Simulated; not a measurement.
**C₂H₃AlClNO: one molecule under many settings**

How do the results and run time of C₂H₃AlClNO respond when the settings are drawn wide?

Program: an electronic-structure code, Gaussian basis. Level of theory: the settings change from run to run. These are calculated values, not measurements.

## Step 1: The molecule

The geometry comes from an earlier relaxation with PBE0-D4 in a triple-zeta def2 set; it is a stationary point, not always the lowest conformer.

SMILES `[CH3][Al]([Cl])[N]=C=O`, 9 atoms, charge 0, spin multiplicity 1.

Atoms are counted from 1 here; the program's logs count them from 0.

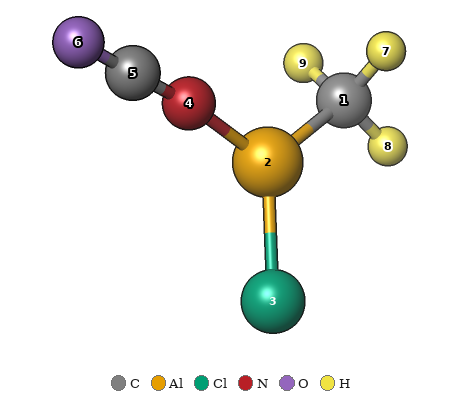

The structure; carbon grey, aluminium amber, chlorine teal, nitrogen red, oxygen purple, hydrogen yellow; atoms are numbered from 1 in the order of the file.

## Step 2: r2SCAN0/6-31G

Options: relativity set to scalar.

in.yaml reads:

```yaml
crystal:
  periodic: [false, false, false]
  atoms:
    - {symbol: C, position_ang: [0.690414, -1.301747, -0.923852]}
    - {symbol: Al, position_ang: [0.238505, -0.233133, 0.614123]}
    - {symbol: Cl, position_ang: [0.831507, -0.739558, 2.554254]}
    - {symbol: N, position_ang: [-0.709345, 1.244656, 0.450812]}
    - {symbol: C, position_ang: [-1.337944, 2.260808, 0.499030]}
    - {symbol: O, position_ang: [-1.952474, 3.250006, 0.527990]}
    - {symbol: H, position_ang: [1.285843, -0.718695, -1.632694]}
    - {symbol: H, position_ang: [1.256790, -2.194501, -0.653999]}
    - {symbol: H, position_ang: [-0.214796, -1.613937, -1.452765]}
basis:
  gaussian: {orbitals: 6-31G}
hamiltonian: {xc: {name: r2SCAN0}, pseudopotentials: {relativity: scalar}}
output: {forces: true}
```

On the command line:

```bash
> dft run in.yaml --threads 4 --pin off --events-out ev --progress --plain --max-ram 10444MiB
```

The program printed (excerpt; [...] marks lines left out):

```text
Functional definition: r2SCAN0
  name "r2SCAN0"
  cite "Bursch, Neugebauer, Ehlert & Grimme, J. Chem. Phys. 156, 134105 (2022) doi:10.1063/5.0086040"
  cite "Furness, Kaplan, Ning, Perdew & Sun, J. Phys. Chem. Lett. 11, 8208 (2020) doi:10.1021/acs.jpclett.0c02405"
  cite "Furness, Kaplan, Ning, Perdew & Sun, J. Phys. Chem. Lett. 11, 9248 (2020) doi:10.1021/acs.jpclett.0c03077"
  parent r2scan
[...]
835 factors; integrals over basis functions are off by at most 2.0e-4 eV
[...]
mean field -24821.12705668 eV, -912.1595949690 hartree, gradient 1.8e-5 eV, S^2 0.000000; 0 other end points of the search recorded, 0 dependent functions left out
[...]
reference -24821.12706608 eV, -912.1595953142 hartree; 30, 30 occupied and 38, 38 virtual orbitals, 835 factors
Total energy: -24821.12706608 eV, -912.1595953142 hartree
Relativity: scalar
Atom 0 at     0.690414    -1.301747    -0.923852 Å, force     0.073311    -0.147675    -0.155875 eV/Å
Atom 1 at     0.238505    -0.233133     0.614123 Å, force    -0.300356     0.184562    -1.281830 eV/Å
Atom 2 at     0.831507    -0.739558     2.554254 Å, force     0.395717    -0.329971     1.329017 eV/Å
Atom 3 at    -0.709345     1.244656     0.450812 Å, force     0.323139    -0.487695     0.123406 eV/Å
Atom 4 at    -1.337944     2.260808     0.499030 Å, force     0.822689    -1.336051    -0.087716 eV/Å
Atom 5 at    -1.952474     3.250006     0.527990 Å, force    -1.305905     2.099845     0.050866 eV/Å
Atom 6 at     1.285843    -0.718695    -1.632694 Å, force    -0.014365    -0.026993     0.025719 eV/Å
Atom 7 at     1.256790    -2.194501    -0.653999 Å, force    -0.029102     0.041204    -0.026483 eV/Å
Atom 8 at    -0.214796    -1.613937    -1.452765 Å, force     0.034871     0.002775     0.022897 eV/Å
Dipole moment:     0.164554    -0.380508    -0.520889 e Å
```

Wall time 2.4 s (4 threads of Arm Neoverse V1, shared host).

Largest force 2.473 eV/Å, dipole 3.20 D.

## Step 3: PBE-QIDH/cc-pVTZ-DK

Options: unrestricted orbitals.

Edit in.yaml of step 2 so:

```diff
@@ -13,4 +13,5 @@
 basis:
-  gaussian: {orbitals: 6-31G}
-hamiltonian: {xc: {name: r2SCAN0}, pseudopotentials: {relativity: scalar}}
+  gaussian: {orbitals: cc-pVTZ-DK}
+magnetization: {spin_polarized: true, initial_magnetization: 0}
+hamiltonian: {xc: {name: PBE-QIDH}}
 output: {forces: true}
```

Launched as before.

The program printed (excerpt; [...] marks lines left out):

```text
Functional definition: PBE-QIDH
  name "PBE-QIDH"
  cite "Brémond, Sancho-García, Pérez-Jiménez & Adamo, J. Chem. Phys. 141, 031101 (2014) doi:10.1063/1.4890314"
  cite "Perdew, Burke & Ernzerhof, Phys. Rev. Lett. 77, 3865 (1996) doi:10.1103/PhysRevLett.77.3865"
[...]
1356 factors; integrals over basis functions are off by at most 1.2e-3 eV
[...]
mean field -24810.21615836 eV, -911.7586268513 hartree, gradient 7.9e-6 eV, S^2 0.000000; 0 other end points of the search recorded, 0 dependent functions left out
14 core orbitals not correlated: weight in the atoms' cores, before any rotation towards them, 1.000 or more for the frozen orbitals, at most 0.000 for the correlated occupied ones
reference -24810.21617105 eV, -911.7586273176 hartree; 16, 16 occupied and 200, 200 virtual orbitals, 1356 factors
second order -30.69743893 eV of doubles, -0.00000000 eV of singles
[...]
Total energy: -24820.44865069 eV, -912.1346640087 hartree
Relativity: scalar
Atom 0 at     0.690414    -1.301747    -0.923852 Å, force     0.042363    -0.099382    -0.143760 eV/Å
Atom 1 at     0.238505    -0.233133     0.614123 Å, force     0.016336    -0.024288     0.001296 eV/Å
Atom 2 at     0.831507    -0.739558     2.554254 Å, force    -0.001849     0.001352    -0.005949 eV/Å
Atom 3 at    -0.709345     1.244656     0.450812 Å, force    -0.064215     0.103161     0.002008 eV/Å
Atom 4 at    -1.337944     2.260808     0.499030 Å, force    -0.004586     0.008074     0.004883 eV/Å
Atom 5 at    -1.952474     3.250006     0.527990 Å, force     0.051708    -0.083714    -0.005164 eV/Å
Atom 6 at     1.285843    -0.718695    -1.632694 Å, force    -0.097276    -0.098809     0.114004 eV/Å
Atom 7 at     1.256790    -2.194501    -0.653999 Å, force    -0.094035     0.145623    -0.051250 eV/Å
Atom 8 at    -0.214796    -1.613937    -1.452765 Å, force     0.151554     0.047983     0.083932 eV/Å
Dipole moment:     0.186245    -0.377008    -0.348369 e Å
```

Wall time 25 s (4 threads of Arm Neoverse V1, shared host); peak memory 1.1 GiB.

Largest force 0.181 eV/Å, dipole 2.62 D, ⟨S²⟩ 0.000.

## Step 4: HF/cc-pVTZ-DK

Set apart from the defaults: atoms shaken by 0.03 Å, relativity set to scalar.

in.yaml reads:

```yaml
crystal:
  periodic: [false, false, false]
  atoms:
    - {symbol: C, position_ang: [0.638330, -1.279980, -0.958336]}
    - {symbol: Al, position_ang: [0.280238, -0.222182, 0.692890]}
    - {symbol: Cl, position_ang: [0.845369, -0.749312, 2.495051]}
    - {symbol: N, position_ang: [-0.699192, 1.231674, 0.477494]}
    - {symbol: C, position_ang: [-1.330301, 2.266205, 0.472265]}
    - {symbol: O, position_ang: [-1.953502, 3.212443, 0.525062]}
    - {symbol: H, position_ang: [1.325294, -0.720934, -1.674775]}
    - {symbol: H, position_ang: [1.266837, -2.186148, -0.667519]}
    - {symbol: H, position_ang: [-0.213259, -1.640398, -1.469637]}
basis:
  gaussian: {orbitals: cc-pVTZ-DK}
hamiltonian: {xc: {name: HF}, pseudopotentials: {relativity: scalar}}
```

Same command.

The program printed:

```text
Functional definition: HF
  name "HF"
  cite "Fock, Z. Phys. 61, 126 (1930) doi:10.1007/BF01340294"
  parent pbe
  exchange = exact_x
  correlation = 0
1776 factors; their error is unknown
mean field evaluation 1: about -24769.3297 eV, gradient 4.4e1 eV
mean field evaluation 2: about -24772.1878 eV, gradient 2.4e1 eV
mean field evaluation 4: about -24773.1666 eV, gradient 1.2e0 eV
mean field evaluation 8: about -24773.1706 eV, gradient 1.0e-1 eV
mean field -24773.78485028 eV, -910.4198009734 hartree, gradient 4.2e-5 eV, S^2 0.000000; 0 other end points of the search recorded, 0 dependent functions left out
reference -24773.78485028 eV, -910.4198009734 hartree; 30, 30 occupied and 200, 200 virtual orbitals, 1776 factors
Total energy: -24773.78485028 eV, -910.4198009734 hartree
Relativity: scalar
```

Wall time 1.4 s (4 threads of Arm Neoverse V1, shared host).

## Step 5: r2SCAN50/6-31G

Options: atoms shaken by 0.08 Å, finite nuclei, D4 dispersion.

in.yaml reads:

```yaml
crystal:
  periodic: [false, false, false]
  atoms:
    - {symbol: C, position_ang: [0.690761, -1.289469, -0.859211]}
    - {symbol: Al, position_ang: [0.343694, -0.145611, 0.577821]}
    - {symbol: Cl, position_ang: [1.018787, -0.631199, 2.667718]}
    - {symbol: N, position_ang: [-0.703738, 1.065108, 0.452547]}
    - {symbol: C, position_ang: [-1.138661, 2.218180, 0.457266]}
    - {symbol: O, position_ang: [-1.859662, 3.139464, 0.512889]}
    - {symbol: H, position_ang: [1.245350, -0.608307, -1.658519]}
    - {symbol: H, position_ang: [1.178531, -2.257890, -0.714938]}
    - {symbol: H, position_ang: [-0.330432, -1.672423, -1.437837]}
basis:
  gaussian: {orbitals: 6-31G, nuclear_model: gaussian}
hamiltonian: {xc: {name: r2SCAN50}, dispersion: d4}
```

The command is unchanged.

The program printed (excerpt; [...] marks lines left out):

```text
Functional definition: r2SCAN50
  name "r2SCAN50"
  cite "Bursch, Neugebauer, Ehlert & Grimme, J. Chem. Phys. 156, 134105 (2022) doi:10.1063/5.0086040"
  cite "Furness, Kaplan, Ning, Perdew & Sun, J. Phys. Chem. Lett. 11, 8208 (2020) doi:10.1021/acs.jpclett.0c02405"
  cite "Furness, Kaplan, Ning, Perdew & Sun, J. Phys. Chem. Lett. 11, 9248 (2020) doi:10.1021/acs.jpclett.0c03077"
  parent r2scan
[...]
838 factors; integrals over basis functions are off by at most 2.1e-4 eV
[...]
mean field -24771.04728672 eV, -910.3191973681 hartree, gradient 3.0e-5 eV, S^2 0.000000; 0 other end points of the search recorded, 0 dependent functions left out
reference -24771.04729371 eV, -910.3191976248 hartree; 30, 30 occupied and 38, 38 virtual orbitals, 838 factors
Total energy: -24771.11684957 eV, -910.3217537556 hartree
```

Wall time 2 s (4 threads of Arm Neoverse V1, shared host).

## Step 6: wB97/x2c-TZVPPall

This run has multiplicity 3, restricted open-shell orbitals, coordinates scaled by 1.12.

in.yaml reads:

```yaml
crystal:
  periodic: [false, false, false]
  atoms:
    - {symbol: C, position_ang: [0.773263, -1.457956, -1.034714]}
    - {symbol: Al, position_ang: [0.267126, -0.261109, 0.687817]}
    - {symbol: Cl, position_ang: [0.931288, -0.828305, 2.860765]}
    - {symbol: N, position_ang: [-0.794467, 1.394015, 0.504909]}
    - {symbol: C, position_ang: [-1.498498, 2.532105, 0.558914]}
    - {symbol: O, position_ang: [-2.186771, 3.640007, 0.591349]}
    - {symbol: H, position_ang: [1.440144, -0.804939, -1.828617]}
    - {symbol: H, position_ang: [1.407605, -2.457841, -0.732478]}
    - {symbol: H, position_ang: [-0.240571, -1.807609, -1.627097]}
basis:
  gaussian: {orbitals: x2c-TZVPPall}
magnetization: {spin_polarized: false, initial_magnetization: 2}
hamiltonian: {xc: {name: wB97}}
output: {forces: true}
```

The command is unchanged.

The program printed (excerpt; [...] marks lines left out):

```text
Functional definition: wB97
  name "wB97"
  cite "Chai & Head-Gordon, J. Chem. Phys. 128, 084106 (2008) doi:10.1063/1.2834918"
  cite "Becke, J. Chem. Phys. 107, 8554 (1997) doi:10.1063/1.475007"
[...]
  # The coefficients of nought are those of the uniform gas.
[...]
      + integral(e_c_pw_opposite_spin*poly(b97_u_opposite, 1, cos1, cos2, cos3, cos4))
1407 factors; their error is unknown
401 factors; integrals over basis functions are off by at most 5.2e-5 eV
[...]
mean field -24829.82632671 eV, -912.4792872459 hartree, gradient 1.5e-5 eV, S^2 2.000000; 6 other end points of the search recorded, 0 dependent functions left out
[...]
reference -24829.82631690 eV, -912.4792868853 hartree; 31, 29 occupied and 219, 221 virtual orbitals, 1407 factors
Total energy: -24829.82631690 eV, -912.4792868853 hartree
Relativity: scalar
Atom 0 at     0.773263    -1.457956    -1.034714 Å, force     1.711323    -4.105431    -6.303526 eV/Å
Atom 1 at     0.267126    -0.261109     0.687817 Å, force    -1.350502     2.737613     2.895731 eV/Å
Atom 2 at     0.931288    -0.828305     2.860765 Å, force    -0.121353     0.038085    -0.780409 eV/Å
Atom 3 at    -0.794467     1.394015     0.504909 Å, force    -4.097427     6.647302     0.336555 eV/Å
Atom 4 at    -1.498498     2.532105     0.558914 Å, force     0.258801    -0.478692    -0.331107 eV/Å
Atom 5 at    -2.186771     3.640007     0.591349 Å, force     4.807017    -7.729723    -0.172617 eV/Å
Atom 6 at     1.440144    -0.804939    -1.828617 Å, force    -1.585910    -1.004326     2.435026 eV/Å
Atom 7 at     1.407605    -2.457841    -0.732478 Å, force    -1.654238     2.742319    -0.089119 eV/Å
Atom 8 at    -0.240571    -1.807609    -1.627097 Å, force     2.032290     1.152854     2.009466 eV/Å
Dipole moment:     0.482847    -1.001315    -1.065289 e Å
```

Run time: 37 s. Hardware: 4 threads of Arm Neoverse V1, shared host; peak memory 1 GiB.

Largest force 9.104 eV/Å, dipole 7.40 D.

(Continued in part 2 of 2.)
